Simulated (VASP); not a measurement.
## CaO (Lime): gap on the k-mesh against volume scale, fitted and tested on a withheld row

System: CaO (Lime), 1 Ca and 1 O in the cell, space group Fm-3m. From the study “CaO (Lime): structure and properties in VASP”.

Method: r2SCAN with rVV10; plane waves and PAW (Ca_sv, O) (VASP 6.6.1). Settings shared by all rows: PAW datasets (Ca_sv, O), PAW release PBE 64, 10×10×10 k-mesh, ENCUT 520 eV, ISMEAR 0, SIGMA 0.05 eV. Semilocal functionals usually underestimate gaps. No search among competing phases was made, and a listed structure need not be the one stable at ambient conditions. All values are for a static lattice at zero temperature.

Results; the value marked ? is withheld:

```tsv
volume scale	gap on the k-mesh (eV)
0.94	4.1209
0.96	?
0.98	4.1433
1	4.1509
1.02	4.1563
1.04	4.1595
1.06	4.1608
```

Q: Fit the rows given and predict the gap on the k-mesh at volume scale = 0.96.

**Law.** While the same band edges bound the gap, it moves smoothly with the deformation; a parabola in u = ln(V/1) holds the slope and its change. In symbols, E_g = c0 + c1 u + c2 u², with gap on the k-mesh in eV.

**Fit.** Least squares on 6 rows gives c0 = 4.1509, c1 = 0.32265 and c2 = -2.62367.

```tsv
volume scale	u	computed	fit	computed − fit
0.94	-0.061875	4.1209	4.12089	0.00001
0.98	-0.020203	4.1433	4.14331	-0.00001
1	0	4.1509	4.15090	0.00000
1.02	0.019803	4.1563	4.15626	0.00004
1.04	0.039221	4.1595	4.15952	-0.00002
1.06	0.058269	4.1608	4.16079	0.00001
```

The slope at u = 0 is 0.323 eV per unit of ln V, the volume deformation potential of the gap.

**Prediction.** At volume scale = 0.96, u = -0.040822, so the law predicts 4.13336 eV. The computed value is 4.1334 eV, within one unit of its last digit of the prediction. The row lies between fitted rows, so this is an interpolation. The miss is of the size of the rounding of the printed values.

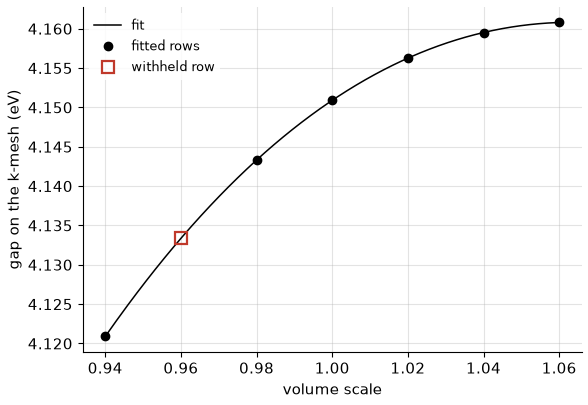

The rows, the fitted law and the withheld row.

Wall times in the study that this comes from, which may hold more runs than are used here (VASP, SCF, r2SCAN+rVV10, CaO, 2 atoms, k-mesh 10×10×10, cutoff 520 eV): 7 runs, 2.4 to 3 min each, on 2 MPI ranks of AMD EPYC 7R43 (Zen 3), shared host.

[Lines on the potential files, build, host, timing and source positions are cut from VASP's logs without a mark.]

[Logs are printed without paths, hosts, clocks, repeated set-up lines and the standing remarks that a program may print on its own settings, such as how far it seeks lower states.]

[Hosts, paths, dates, database ids (printed as entryN), source tags and the programs' standing remarks are cut or masked in the printed files.]

[A measured line is paired with the nearest computed mode of its activity, which favours agreement.]

[In band tables of VASP the shares of atoms and orbitals are scaled to a sum of 1 inside the atoms' spheres.]
